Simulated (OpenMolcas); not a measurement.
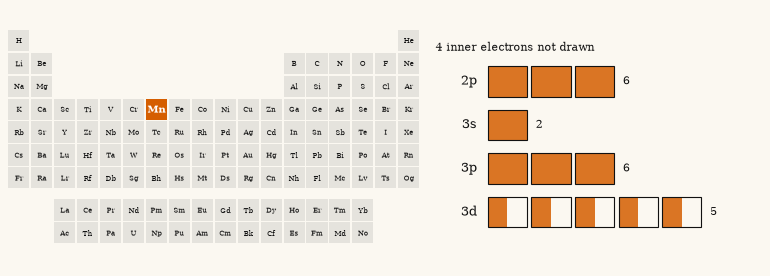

Left, the place of manganese in the periodic table; right, the outer shells of the leading configuration of the lowest level: a box for each of the 2l + 1 orbitals, shaded by the share of the shell that is filled, with the electron count at the right.

# Multiconfigurational calculation: Mn²⁺ (part 1 of 2)

- system: Mn²⁺, among 6 point charges of −2 e at 1.83 Å, trigonal prism (D3h), axial distortion 0.92, whose field is part of the energies.
- method: state-averaged CASSCF, active space 5 electrons in the shell 3d, basis ANO-RCC-VDZP, DKH2 scalar Hamiltonian, spin-orbit coupling by RASSI with atomic mean-field integrals (OpenMolcas)

## Input file
```
&GATEWAY
Coord
1

Mn 0.0 0.0 0.0
Basis=ANO-RCC-VDZP
Group=NoSym
NoMove
AngMom=0.0 0.0 0.0
AMFI
XField
6 Angstrom 0
1.297884 0.000000 1.290115 -2.000000
-0.648942 1.124001 1.290115 -2.000000
-0.648942 -1.124001 1.290115 -2.000000
1.297884 0.000000 -1.290115 -2.000000
-0.648942 1.124001 -1.290115 -2.000000
-0.648942 -1.124001 -1.290115 -2.000000
&SEWARD
&RASSCF
FileOrb=start.orb
Symmetry=1
Spin=6
nActEl=5 0 0
Inactive=9
Ras2=5
CIRoot=1 1 1
SDav=1
CIMx=300
Iter=120 100
PrWF=0.3
OrbListing=Nothing
MaxOrb=0
SupSym
1
10 10 11 12 13 14 23 24 25 26 27
>>> COPY $Project.JobIph JOB001
&RASSCF
FileOrb=start.orb
Symmetry=1
Spin=4
nActEl=5 0 0
Inactive=9
Ras2=5
CIRoot=24 24 1
SDav=24
CIMx=300
Iter=120 100
PrWF=0.3
OrbListing=Nothing
MaxOrb=0
SupSym
1
10 10 11 12 13 14 23 24 25 26 27
>>> COPY $Project.JobIph JOB002
&RASSCF
FileOrb=start.orb
Symmetry=1
Spin=2
nActEl=5 0 0
Inactive=9
Ras2=5
CIRoot=75 75 1
SDav=75
CIMx=300
Iter=120 100
PrWF=0.3
OrbListing=Nothing
MaxOrb=0
SupSym
1
10 10 11 12 13 14 23 24 25 26 27
>>> COPY $Project.JobIph JOB003
&RASSI
NrOfJobIphs=3 1 24 75
1
1 2 3 4 5 6 7 8 9 10 11 12 13 14 15 16 17 18 19 20 21 22 23 24
1 2 3 4 5 6 7 8 9 10 11 12 13 14 15 16 17 18 19 20 21 22 23 24 25 26 27
28 29 30 31 32 33 34 35 36 37 38 39 40 41 42 43 44 45 46 47 48 49 50 51
52 53 54 55 56 57 58 59 60 61 62 63 64 65 66 67 68 69 70 71 72 73 74 75
IphNames
JOB001
JOB002
JOB003
EJob
SpinOrbit
DIPRint=1.0
SOCoupling=1000.0
Subsets=2
Property=9
'ANGMOM' 1 'ANGMOM' 2 'ANGMOM' 3 'MLTPL  1' 1 'MLTPL  1' 2 'MLTPL  1' 3
'AMFI' 1 'AMFI' 2 'AMFI' 3
SOProperty=3
'ANGMOM' 1 'ANGMOM' 2 'ANGMOM' 3
```

The file start.orb holds starting orbitals from an earlier step. A driver script formed the levels outside the program, from RASSI's spin-orbit matrix and the active-space energies, averaged over the components of each term or state.

Command:
```bash
OMP_NUM_THREADS=1 MOLCAS_MEM=1689 MOLCAS_PROJECT=a pymolcas a.inp > a.log  # once for each step of the input, in one work folder
```

## Output (extracts)
```
--- SEWARD ---
Basis set label: MN.ANO-RCC...5S4P2D1F.

      Electronic valence basis set:
      ------------------
      Associated Effective Charge  25.000000 au
      Associated Actual Charge     25.000000 au
      Nuclear Model: Point charge

      Shell  nPrim  nBasis  Cartesian Spherical Contaminant
         s      21       5        X
         p      15       4        X
         d      10       2                 X
         f       6       1                 X
                  Relativistic Douglas-Kroll-Hess integrals:
                    - DKH order of Hamiltonian: 2
                    - DKH order of Properties : 0
                  Atomic mean-field integrals
--- RASSCF ---
Wave function specifications:
      -----------------------------

      Number of closed shell electrons          18
      Number of electrons in active shells       5
      Max number of holes in RAS1 space          0
      Max nr of electrons in RAS3 space          0
      Number of inactive orbitals                9
      Number of active orbitals                  5
      Number of secondary orbitals              20
      Spin quantum number                      2.5
      State symmetry                             1
Orbital specifications:
      -----------------------

      Symmetry species                           1
                                                 a
      Frozen orbitals                            0
      Inactive orbitals                          9
      Active orbitals                            5
      RAS1 orbitals                              0
      RAS2 orbitals                              5
      RAS3 orbitals                              0
      Secondary orbitals                        20
      Deleted orbitals                           0
      Number of basis functions                 34
      Number of CSFs                             1
      Number of root(s) required                 1
      Iter CI   SX   CI       RASSCF       Energy    max ROT     max BLB   max BLB  Level Ln srch  Step   QN
          iter iter root      energy       change     param      element    value   shift minimum  type update
 Nr of preliminary CI iterations:   1
      Total energies have been shifted. Add                -1000.00 au
        1   1    6    1  -163.53758017    0.00E+00  -9.56E-02   11  24 1  1.19E-01*  0.00   0.00    SX    NO
        2   1    6    1  -163.55225461   -1.47E-02* -6.25E-02    7  20 1  1.14E-01*  0.00   0.00    SX    NO
        3   1    6    1  -163.55388287   -1.63E-03* -4.77E-02    9  22 1 -9.52E-02*  0.00   0.00    SX    NO
        4   1    6    1  -163.55604271   -2.16E-03*  4.39E-02    7  20 1  8.49E-02*  0.00   0.00    SX    NO
        5   1    6    1  -163.55681299   -7.70E-04* -1.94E-02    9  22 1 -7.63E-02*  0.00   0.52    LS   YES
        6   1    5    1  -163.56224623   -5.43E-03*  2.07E-03    9  22 1 -4.96E-03*  0.00   1.09    QN   YES
        7   1    5    1  -163.56228578   -3.96E-05*  5.76E-05    7  20 1  4.26E-04*  0.00   0.97    QN   YES
        8   1    3    1  -163.56228587   -8.19E-08* -6.05E-06    7  20 1  4.06E-05   0.00   1.07    QN   YES
        9   1    3    1  -163.56228587   -1.01E-09   1.11E-06    7  17 1 -1.97E-06   0.00   1.08    QN   YES
      Convergence after  9 iterations
       10   1    3    1  -163.56228587   -1.02E-11   1.11E-06    9  22 1 -1.97E-07   0.00   1.08    QN   YES
      Natural orbitals and occupation numbers for root  1
      sym 1:   1.000000   1.000000   1.000000   1.000000   1.000000
::    RASSCF root number  1 Total energy:  -1163.56228587
--- RASSCF ---
Wave function specifications:
      -----------------------------

      Number of closed shell electrons          18
      Number of electrons in active shells       5
      Max number of holes in RAS1 space          0
      Max nr of electrons in RAS3 space          0
      Number of inactive orbitals                9
      Number of active orbitals                  5
      Number of secondary orbitals              20
      Spin quantum number                      1.5
      State symmetry                             1
Orbital specifications:
      -----------------------

      Symmetry species                           1
                                                 a
      Frozen orbitals                            0
      Inactive orbitals                          9
      Active orbitals                            5
      RAS1 orbitals                              0
      RAS2 orbitals                              5
      RAS3 orbitals                              0
      Secondary orbitals                        20
      Deleted orbitals                           0
      Number of basis functions                 34
      Number of CSFs                            24
      Number of root(s) required                24
      Iter CI   SX   CI       RASSCF       Energy    max ROT     max BLB   max BLB  Level Ln srch  Step   QN
          iter iter root      energy       change     param      element    value   shift minimum  type update
 Nr of preliminary CI iterations:   1
      Total energies have been shifted. Add                -1000.00 au
        1   1    3    0  -163.37932004    0.00E+00   2.13E-02   11  24 1 -2.45E-02*  0.00   0.00    SX    NO
        2   1    6    0  -163.38010323   -7.83E-04* -1.56E-02    7  20 1 -3.45E-02*  0.00   0.00    SX    NO
        3   1    6    0  -163.38025261   -1.49E-04* -1.52E-02    9  22 1  2.68E-02*  0.00   0.00    SX    NO
        4   1    6    0  -163.38033760   -8.50E-05* -1.40E-02    9  22 1 -2.57E-02*  0.00   0.00    SX    NO
        5   1    6    0  -163.38043338   -9.58E-05* -6.50E-03    9  22 1  2.36E-02*  0.00   0.52    LS   YES
        6   1    5    0  -163.38094518   -5.12E-04* -1.70E-04    9  22 1  6.98E-04*  0.00   1.03    QN   YES
        7   1    3    0  -163.38094556   -3.80E-07*  1.58E-06    9  22 1  1.10E-05   0.00   1.01    QN   YES
        8   1    2    0  -163.38094556   -4.48E-11   1.41E-07    9  22 1  6.33E-07   0.00   1.02    QN   YES
      Convergence after  8 iterations
        9   1    2    0  -163.38094556    2.27E-13   1.41E-07    7  17 1  4.80E-08   0.00   1.02    QN   YES
      Natural orbitals and occupation numbers for root  1
      sym 1:   1.411177   0.588823   1.000000   0.588827   1.411173
      Natural orbitals and occupation numbers for root  2
      sym 1:   1.411176   0.588824   1.000000   0.588827   1.411173
      Natural orbitals and occupation numbers for root  3
      sym 1:   1.406387   0.593613   1.582072   0.418362   0.999566
::    RASSCF root number  1 Total energy:  -1163.45382372
::    RASSCF root number  2 Total energy:  -1163.45382372
::    RASSCF root number  3 Total energy:  -1163.45167678
::    RASSCF root number  4 Total energy:  -1163.45167677
::    RASSCF root number  5 Total energy:  -1163.43929448
::    RASSCF root number  6 Total energy:  -1163.43929448
::    RASSCF root number  7 Total energy:  -1163.42304280
::    RASSCF root number  8 Total energy:  -1163.42304280
::    RASSCF root number  9 Total energy:  -1163.41856008
::    RASSCF root number 10 Total energy:  -1163.41017548
::    RASSCF root number 11 Total energy:  -1163.41017547
::    RASSCF root number 12 Total energy:  -1163.40096966
::    RASSCF root number 13 Total energy:  -1163.39500821
::    RASSCF root number 14 Total energy:  -1163.39500821
::    RASSCF root number 15 Total energy:  -1163.38751913
::    RASSCF root number 16 Total energy:  -1163.36908684
::    RASSCF root number 17 Total energy:  -1163.36908683
::    RASSCF root number 18 Total energy:  -1163.31773412
::    RASSCF root number 19 Total energy:  -1163.29535022
::    RASSCF root number 20 Total energy:  -1163.29535022
::    RASSCF root number 21 Total energy:  -1163.28586321
::    RASSCF root number 22 Total energy:  -1163.28586320
::    RASSCF root number 23 Total energy:  -1163.28563352
::    RASSCF root number 24 Total energy:  -1163.28563352
--- RASSCF ---
Wave function specifications:
      -----------------------------

      Number of closed shell electrons          18
      Number of electrons in active shells       5
      Max number of holes in RAS1 space          0
      Max nr of electrons in RAS3 space          0
      Number of inactive orbitals                9
      Number of active orbitals                  5
      Number of secondary orbitals              20
      Spin quantum number                      0.5
      State symmetry                             1
Orbital specifications:
      -----------------------

      Symmetry species                           1
                                                 a
      Frozen orbitals                            0
      Inactive orbitals                          9
      Active orbitals                            5
      RAS1 orbitals                              0
      RAS2 orbitals                              5
      RAS3 orbitals                              0
      Secondary orbitals                        20
      Deleted orbitals                           0
      Number of basis functions                 34
      Number of CSFs                            75
      Number of root(s) required                75
      Iter CI   SX   CI       RASSCF       Energy    max ROT     max BLB   max BLB  Level Ln srch  Step   QN
          iter iter root      energy       change     param      element    value   shift minimum  type update
 Nr of preliminary CI iterations:   1
      Total energies have been shifted. Add                -1000.00 au
        1   1    4    0  -163.27310742    0.00E+00   1.24E-02   11  24 1 -1.47E-02*  0.00   0.00    SX    NO
        2   1    6    0  -163.27337930   -2.72E-04*  9.57E-03    7  20 1 -2.05E-02*  0.00   0.00    SX    NO
        3   1    6    0  -163.27342425   -4.50E-05*  9.37E-03    9  22 1  1.61E-02*  0.00   0.00    SX    NO
        4   1    6    0  -163.27345258   -2.83E-05* -8.71E-03    7  20 1 -1.56E-02*  0.00   0.00    SX    NO
        5   1    6    0  -163.27348220   -2.96E-05* -4.13E-03    9  22 1  1.45E-02*  0.00   0.52    LS   YES
        6   1    4    0  -163.27367769   -1.95E-04* -6.85E-05    9  22 1  2.47E-04*  0.00   1.02    QN   YES
        7   1    3    0  -163.27367774   -5.63E-08*  1.10E-06    7  17 1  2.71E-06   0.00   1.01    QN   YES
        8   1    2    0  -163.27367774   -1.09E-11  -1.22E-07    8  18 1  5.70E-07   0.00   1.39    QN   YES
      Convergence after  8 iterations
        9   1    2    0  -163.27367774   -1.36E-12  -1.22E-07    8  21 1  3.00E-08   0.00   1.39    QN   YES
      Natural orbitals and occupation numbers for root  1
      sym 1:   0.979656   0.136772   1.864636   0.136772   1.882162
      Natural orbitals and occupation numbers for root  2
      sym 1:   1.882162   0.136772   1.864636   0.136772   0.979656
      Natural orbitals and occupation numbers for root  3
      sym 1:   1.590652   0.416974   0.984747   0.416974   1.590652
::    RASSCF root number  1 Total energy:  -1163.39874048
::    RASSCF root number  2 Total energy:  -1163.39874047
::    RASSCF root number  3 Total energy:  -1163.38818142
::    RASSCF root number  4 Total energy:  -1163.38774424
::    RASSCF root number  5 Total energy:  -1163.38774424
::    RASSCF root number  6 Total energy:  -1163.38400270
::    RASSCF root number  7 Total energy:  -1163.38400269
::    RASSCF root number  8 Total energy:  -1163.37294838
::    RASSCF root number  9 Total energy:  -1163.37294838
::    RASSCF root number 10 Total energy:  -1163.37021807
::    RASSCF root number 11 Total energy:  -1163.37021807
::    RASSCF root number 12 Total energy:  -1163.36832108
::    RASSCF root number 13 Total energy:  -1163.36832106
::    RASSCF root number 14 Total energy:  -1163.36202600
::    RASSCF root number 15 Total energy:  -1163.36202600
::    RASSCF root number 16 Total energy:  -1163.35816810
::    RASSCF root number 17 Total energy:  -1163.35816810
::    RASSCF root number 18 Total energy:  -1163.35275518
::    RASSCF root number 19 Total energy:  -1163.35275517
::    RASSCF root number 20 Total energy:  -1163.35160620
::    RASSCF root number 21 Total energy:  -1163.35160620
::    RASSCF root number 22 Total energy:  -1163.34993531
::    RASSCF root number 23 Total energy:  -1163.34993530
::    RASSCF root number 24 Total energy:  -1163.34958090
::    RASSCF root number 25 Total energy:  -1163.34842765
::    RASSCF root number 26 Total energy:  -1163.33890148
::    RASSCF root number 27 Total energy:  -1163.33890148
::    RASSCF root number 28 Total energy:  -1163.33111238
::    RASSCF root number 29 Total energy:  -1163.32408521
::    RASSCF root number 30 Total energy:  -1163.31987444
```

(Continued in part 2.) Outcome of the run: converged.

Cost: the OpenMolcas run behind this took 22 s on one thread of Arm Neoverse V2. The host was shared with other jobs, which can slow a run.
